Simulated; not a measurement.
# Atoms in Na₃SbO₃

Na₃SbO₃, cubic, space group I4̄3m (No. 217), a = 9.287 Å. Cell and atoms were relaxed with LDA.

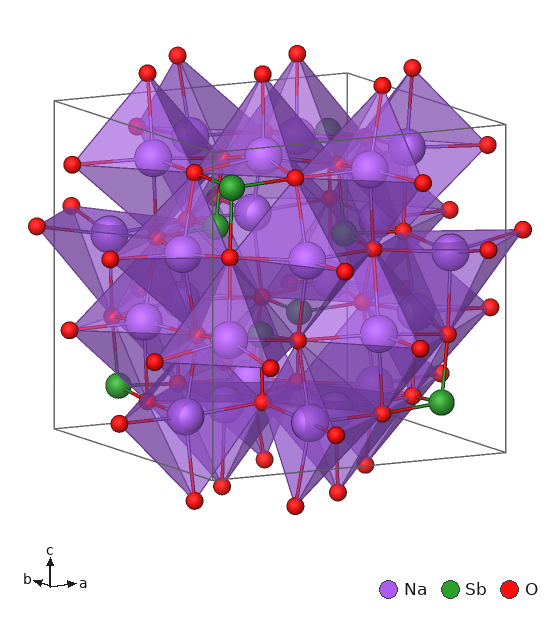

The Na atoms sit inside the shaded polyhedra. Thin lines mark the conventional cell. Atoms beyond the cell are drawn where they complete the neighbours of those inside.

Each Na has five O neighbours, 2.32–2.37 Å away, at the corners of a square pyramid. Each Sb has three O neighbours, 1.95 Å away. The NaO₅ square pyramids share edges and corners with one another. Each O is bound to five Na and one Sb. Taken together, the bonds run through the whole crystal in three dimensions.

The conventional cell holds 8 formula units in 801.1 Å³, which makes a density of 3.96 g/cm³. The structure is taken as given: this run doesn't tell whether it is the form that the compound takes at room conditions.

Run time: 43 s on 4 threads of Intel Xeon Platinum 8488C (Sapphire Rapids), shared host (cell relaxation, LDA, Na3SbO3, 28 atoms, k-mesh 4×4×4, cutoff 420 eV).
